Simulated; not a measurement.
# Run report: C, single-point calculation (part 1 of 2)

- system: C (slab, 20 atoms in the cell)
- method: DFT LDA, scalar-relativistic, plane waves, PAW, PAW set soft_1, no spin polarisation

The structure derives from a Materials Project entry. Figures and captions count atoms from 1; the log counts them from 0 in places.

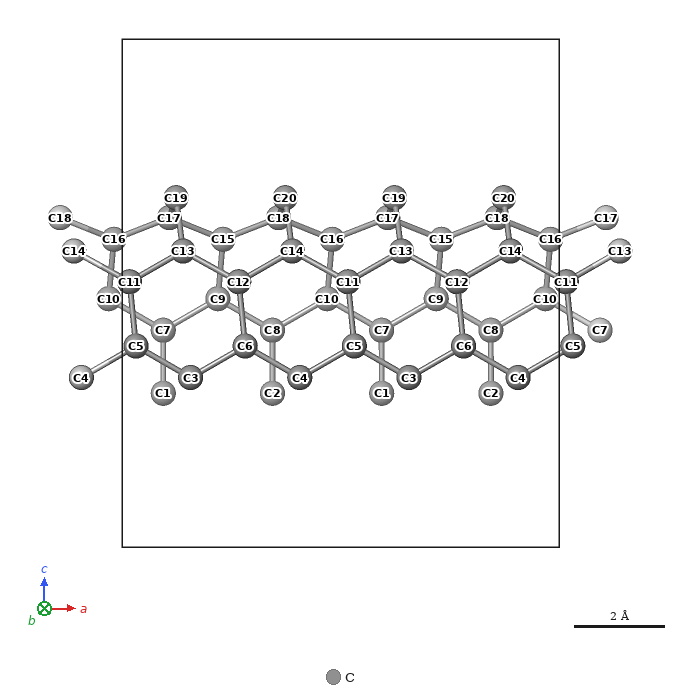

The structure as given in the input (ball-and-stick view of the 2 × 1 repeat of the cell, with the vacuum cut short, along the b axis; neighbours outside the cell are drawn fainter; atoms are numbered from 1 in the order of the input). An atom can appear more than once, as a periodic image. Near neighbours in the periodic cell (some may lie outside the picture): C has 1 C at 1.41 Å; C has 2 C at 1.41 to 1.43 Å; C has 3 C at 1.40 to 1.45 Å.

## Summary

```csv
quantity,value
outcome,converged
electrons treated,80
free energy,−4832.7879 eV
"work function, top face",5.75 eV
"work function, bottom face",7.67 eV
Fermi energy,−3.148 eV
gap on the k-point mesh,none (metallic)
work function (upper face),5.75 eV
largest force (length of the vector),2.412 eV/Å
hardware,"4 threads of Arm Neoverse N1, 98 GiB of memory available, shared host"
wall time,41 s (CPU time 2.6 min)
peak memory,1.2 GiB
```

## Notes

Warnings of the run: the PAW datasets were made with another functional; the exchange-correlation potential is rough where the density is thin.

## Input file
```yaml
crystal:
  lattice:
    - [4.8886397374, 0.0, 0.0]
    - [0.0, 6.7320639185, 0.0]
    - [0.0, 0.0, 19.8779297502]
  atoms:
    - { symbol: C, position: [0.1873445658, 0.7499862731, 0.2012281988] }
    - { symbol: C, position: [0.6873445658, 0.7499862731, 0.2012281988] }
    - { symbol: C, position: [0.3122616418, 0.2500137269, 0.2189744258] }
    - { symbol: C, position: [0.8122616418, 0.2500137269, 0.2189744258] }
    - { symbol: C, position: [0.0622461176, 0.2500137269, 0.2544882356] }
    - { symbol: C, position: [0.5622461176, 0.2500137269, 0.2544882356] }
    - { symbol: C, position: [0.1871631936, 0.7499862731, 0.2722344626] }
    - { symbol: C, position: [0.6871631936, 0.7499862731, 0.2722344626] }
    - { symbol: C, position: [0.4371476695, 0.7499862731, 0.3077482725] }
    - { symbol: C, position: [0.9371476696, 0.7499862731, 0.3077482725] }
    - { symbol: C, position: [0.03273316, 0.2593588811, 0.3267972099] }
    - { symbol: C, position: [0.53273316, 0.2593588811, 0.3267972099] }
    - { symbol: C, position: [0.2778387656, 0.2880713332, 0.3614247234] }
    - { symbol: C, position: [0.7778387656, 0.2880713332, 0.3614247234] }
    - { symbol: C, position: [0.4611295625, 0.6809589459, 0.374607266] }
    - { symbol: C, position: [0.9611295625, 0.6809589459, 0.374607266] }
    - { symbol: C, position: [0.2151187046, 0.6005973959, 0.3990088605] }
    - { symbol: C, position: [0.7151187046, 0.6005973959, 0.3990088605] }
    - { symbol: C, position: [0.245833193, 0.4038298762, 0.4214689284] }
    - { symbol: C, position: [0.745833193, 0.4038298762, 0.4214689284] }
basis:
  ecutwfc: 420
kpoints:
  mp_grid: { grid: [6, 4, 1] }
hamiltonian:
  xc: lda
  pseudopotentials: { kind: paw, paw: { folder: soft_1 } }
scf:
  occupations: { method: gaussian, width: 0.1 }
output:
  forces: true
  eigenvalues: true
  write_density: true
  write_potential: true
  elf: true
  volumetric_format: npy
efield:
  axis: 3
  dipole_correction: true
  ramp_width: 0.04
```

Command:
```bash
dft run input.yaml --threads 4 --pin off --max-ram 12288MiB --backend cpu --events-out ev --progress --plain --runs-dir out
```

## Output
```
Warning: [file] the record states the generating functional pbe (its physics header spells it `PBE`), which answers neither for hamiltonian.xc's functional nor for the lda family's — results may be inconsistent (PPs are generated against a specific XC)
Engine: dft, aarch64-unknown-linux-gnu
Pseudopotentials: kind: paw
Pseudopotential: C, paw, valence charge 4, recommended cutoff 420 eV (normal), [file]
Functional definition: SPW92
  exchange = slater_x
  correlation = pw_c
Crystal: 20 atoms, lattice volume = 654.195 Å³
Basis set: ecut = 420 eV, 12725 PW (Γ)
Bands: 60, of which v1, the nominal top of the filled ones, is band 40 counted from 1 (39 counted from 0)
Symmetry: 2 space group operations
Space group: P1 (ITA 1), of the structure as read, at distance tolerance 8.7e-5 Å
k-points: 14 of 24 (time reversal used)
Non-local potential: C, projectors of the file, l = 0: 2, l = 1: 2, l = 2: 1
PAW form: soft (Blöchl's): semilocal exchange-correlation on the pseudo side does not see the compensation charge
PAW frozen core: C, regenerated for the run's functional, and the local potential with it (the file was generated under x = pbe(κ = 0.804, μ = 0.2195149727645171), c = pbe(β = 0.06672455060314922))
PAW one-centre angular grid: C, 110 points (default); XC on 64 Gauss nodes
Initial density: superposition of atomic densities (neutral atoms: chi_scale 0, normalization atom)
Initial wavefunctions: pseudopotential atomic-orbital guess
Functional: x = slater, c = lda
SCF iter   1: F=—  HF=-4843.717963 eV  |F-HF|=—  |Δ(HF+E_count)|=         —  Δρ=6.95e-2  dr2=3.18e1  ethr=3.10e-3  p=-0.000 e·Å  D=-1.05e-7 V/Å  ΔV_dip=0.00 eV  dr2_dipole=2.25e-1  V_vac-E_F(+/−)=8.81/8.81 eV  ⟨swp⟩=12.6  Hψ=5353  notcnv=0  defer=72
efield: sawtooth ramp at fractional position 0.7913 (placed from the atoms, in the widest stretch of the axis that holds none; the zero of the levels goes with the place), width 0.0400; the density the first Hamiltonian is built on has a dipole p = -0.000 e·Å; the dipole correction subtracts the counter field D = -1.05e-7 V/Å, which shifts the + side's vacuum level by +0.00 eV against the − side's; the planar-averaged density in the ramp window peaks in size at 7.1e-8 e/Å³
preconditioner: auto → LDOS  [insulator: Δε(μ)=0.381 eV  Ē_g=13.570 eV  σ=0.100 eV  W_gap=0.78  n_scr=86 (ndim 8)  ℏωp=13.0 eV  f_vac=0.639  D(μ)=7.59/eV (n_scr^D=32)  ε∞_Penn≈1.9  β→1.0]
SCF iter   2: F=—  HF=-4840.088918 eV  |F-HF|=—  |Δ(HF+E_count)|=    3.63e0  Δρ=6.37e-2  dr2=5.79e1  ethr=3.10e-3  p=0.623 e·Å  D=1.72e-1 V/Å  ΔV_dip=-3.43 eV  dr2_dipole=3.31e-2  V_vac-E_F(+/−)=4.42/7.85 eV  ⟨swp⟩=3.6  Hψ=2271  notcnv=0  defer=190
SCF iter   3: F=—  HF=-4833.106339 eV  |F-HF|=—  |Δ(HF+E_count)|=    6.98e0  Δρ=1.12e-2  dr2=3.05e0  ethr=3.10e-3  p=0.235 e·Å  D=6.51e-2 V/Å  ΔV_dip=-1.29 eV  dr2_dipole=7.21e-1  V_vac-E_F(+/−)=6.48/7.78 eV  ⟨swp⟩=3.8  Hψ=2031  notcnv=0  defer=178
SCF iter   4: F=—  HF=-4832.862858 eV  |F-HF|=—  |Δ(HF+E_count)|=   2.43e-1  Δρ=1.10e-2  dr2=1.89e0  ethr=3.10e-3  p=0.358 e·Å  D=9.89e-2 V/Å  ΔV_dip=-1.97 eV  dr2_dipole=3.88e-4  V_vac-E_F(+/−)=5.83/7.79 eV  ⟨swp⟩=2.1  Hψ=1153  notcnv=0  defer=187
SCF iter   5: F=—  HF=-4832.807332 eV  |F-HF|=—  |Δ(HF+E_count)|=   5.55e-2  Δρ=3.34e-3  dr2=1.80e-1  ethr=2.37e-3  p=0.339 e·Å  D=9.38e-2 V/Å  ΔV_dip=-1.86 eV  dr2_dipole=2.06e-2  V_vac-E_F(+/−)=5.89/7.76 eV  ⟨swp⟩=1.3  Hψ=822  notcnv=0  defer=179
SCF iter   6: F=—  HF=-4832.788706 eV  |F-HF|=—  |Δ(HF+E_count)|=   1.86e-2  Δρ=1.10e-3  dr2=2.64e-2  ethr=2.25e-4  p=0.356 e·Å  D=9.85e-2 V/Å  ΔV_dip=-1.96 eV  dr2_dipole=2.15e-3  V_vac-E_F(+/−)=5.79/7.75 eV  ⟨swp⟩=1.6  Hψ=854  notcnv=0  defer=173
SCF iter   7: F=—  HF=-4832.788081 eV  |F-HF|=—  |Δ(HF+E_count)|=   6.24e-4  Δρ=6.30e-4  dr2=5.99e-3  ethr=3.30e-5  p=0.360 e·Å  D=9.97e-2 V/Å  ΔV_dip=-1.98 eV  dr2_dipole=2.93e-4  V_vac-E_F(+/−)=5.74/7.72 eV  ⟨swp⟩=2.1  Hψ=907  notcnv=0  defer=173
SCF iter   8: F=—  HF=-4832.787903 eV  |F-HF|=—  |Δ(HF+E_count)|=   1.78e-4  Δρ=2.68e-4  dr2=1.29e-3  ethr=7.49e-6  p=0.356 e·Å  D=9.85e-2 V/Å  ΔV_dip=-1.96 eV  dr2_dipole=1.01e-4  V_vac-E_F(+/−)=5.74/7.70 eV  ⟨swp⟩=1.1  Hψ=737  notcnv=0  defer=173
SCF iter   9: F=—  HF=-4832.787866 eV  |F-HF|=—  |Δ(HF+E_count)|=   3.67e-5  Δρ=7.29e-5  dr2=6.50e-5  ethr=1.61e-6  p=0.352 e·Å  D=9.73e-2 V/Å  ΔV_dip=-1.93 eV  dr2_dipole=1.01e-5  V_vac-E_F(+/−)=5.75/7.68 eV  ⟨swp⟩=2.2  Hψ=996  notcnv=0  defer=173
SCF iter  10: F=—  HF=-4832.787940 eV  |F-HF|=—  |Δ(HF+E_count)|=   7.33e-5  Δρ=2.88e-5  dr2=5.46e-6  ethr=8.13e-8  p=0.350 e·Å  D=9.68e-2 V/Å  ΔV_dip=-1.92 eV  dr2_dipole=1.52e-8  V_vac-E_F(+/−)=5.75/7.67 eV  ⟨swp⟩=2.0  Hψ=1189  notcnv=0  defer=173
SCF iter  11: F=—  HF=-4832.787943 eV  |F-HF|=—  |Δ(HF+E_count)|=   3.58e-6  Δρ=9.52e-6  dr2=7.85e-7  ethr=6.83e-9  p=0.349 e·Å  D=9.66e-2 V/Å  ΔV_dip=-1.92 eV  dr2_dipole=6.62e-8  V_vac-E_F(+/−)=5.75/7.67 eV  ⟨swp⟩=2.1  Hψ=1189  notcnv=0  defer=173
SCF iter  12: F=—  HF=-4832.787944 eV  |F-HF|=—  |Δ(HF+E_count)|=   1.80e-7  Δρ=4.62e-6  dr2=2.55e-7  ethr=9.81e-10  p=0.349 e·Å  D=9.66e-2 V/Å  ΔV_dip=-1.92 eV  dr2_dipole=1.83e-8  V_vac-E_F(+/−)=5.75/7.67 eV  ⟨swp⟩=2.0  Hψ=1131  notcnv=0  defer=173
SCF iter  13: F=-4832.787944 eV  HF=-4832.787944 eV  |F-HF|=1.11e-8  |Δ(HF+E_count)|=   2.92e-8  Δρ=1.93e-6  dr2=3.48e-8  ethr=1.25e-10  p=0.349 e·Å  D=9.66e-2 V/Å  ΔV_dip=-1.92 eV  dr2_dipole=2.59e-9  V_vac-E_F(+/−)=5.75/7.67 eV  ⟨swp⟩=32.8  Hψ=9100  notcnv=0
SCF 1 converged in 13 iterations: F = -4832.787944 eV  dr2 = 3.48e-8
  greatest PAW one-centre occupation: 0.705 electrons in one spin orbital (limit 2), on the C atom at site 1 (counted from 0), in its partial waves of l = 0
```

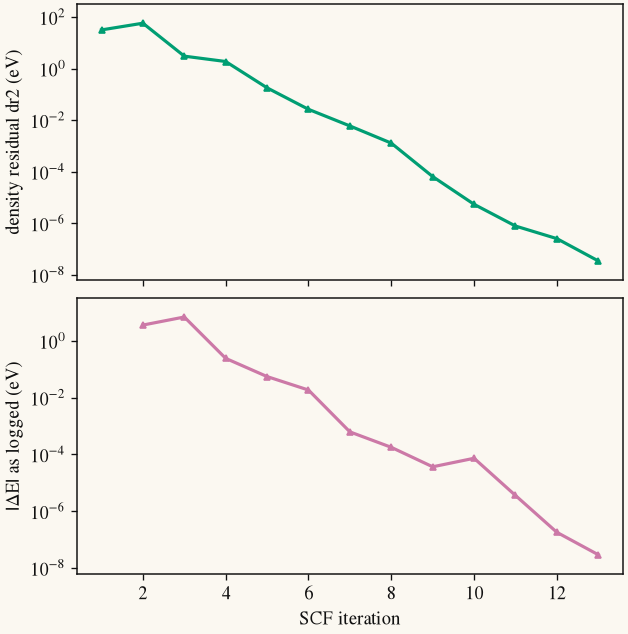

Convergence of the self-consistent field: density residual dr2 and size of the energy change against the SCF iteration. The residual falls almost steadily, with no more than small rises.

```
WARN: The output density's exchange-correlation potential varies sharply where the density is thin. Do not read a vacuum level from v_tot or v_xc, or from such a field of the output density. On a cell that repeats whose density bears no net charge and no dipole along the vacuum's axis use v_es (v_loc + v_h of the components); under efield.dipole_correction with no amplitude use v_es + v_field, which holds any external_charges[].barrier, or the levels of the report's work_function block, which leave it out; under a non-zero efield.amplitude the vacuum is tilted and has no level; on a cell that repeats and bears such a dipole with no correction it is tilted too, and efield.dipole_correction with no amplitude gives each side of its ramp a level where efield: is served; in a cell that repeats whose density bears a net charge (total_charge, or a fill off its count) it is curved and has none; of a slab under crystal.periodic whose density bears no net charge use v_es, which has a level on each side, short of where the two are joined; of another it falls or rises all the way out and has none; of a slab beside external_charges read slab_vacuum_level instead, which it has where they leave it neutral. The grid or the basis barely resolves most such structure, and the values can differ between equally converged runs; as a rule a tighter scf.convergence.dr2_threshold does not remove it. Where the density itself ripples (under the LDA too) a higher basis.ecutwfc lessens it. The files hold the spikes' plane waves up to the density's cutoff. Files: v_tot_of_output_density and the like, and their columns of v_z.tsv (output.write_potential); v_xc_of_output_density and the like, and their columns of v_comp_z.tsv (output.write_potential_components). Measured: with its Gaussian average of σ = 0.25 Å subtracted twice, the exchange-correlation potential is over 0.1 eV at 790 of the grid points where the equally averaged density (valence and model cores) is under 1e-3 e/Å³, and 0.310 eV at the most among them, at an averaged density of 1.9e-5 e/Å³. The input density's (outcome.potential() and, of a run that writes arrays, v_tot and v_xc) is over 0.1 eV, so measured, at 834 points of its own thin density, 0.309 eV at the most. See output.write_potential in the manual, Limitations
SCF converged after 13 iterations
Free energy (F): -4832.787944 eV
Harris-Foulkes:  -4832.787944 eV  (|F-HF|=1.11e-8)
Internal energy: -4832.714485 eV  (E = F + TS)
E sigma→0 (E₀):  -4832.751214 eV
Entropy (-TS):   -0.073459 eV (-3.673 meV/atom)
Fermi energy:    -3.148022 eV
Dipole field:    D = 0.096620 V/Å  (p = 0.349310 e·Å, saw-weighted, corrected)
Work function:   Φ+ = 5.7465 eV   Φ− = 7.6671 eV
```
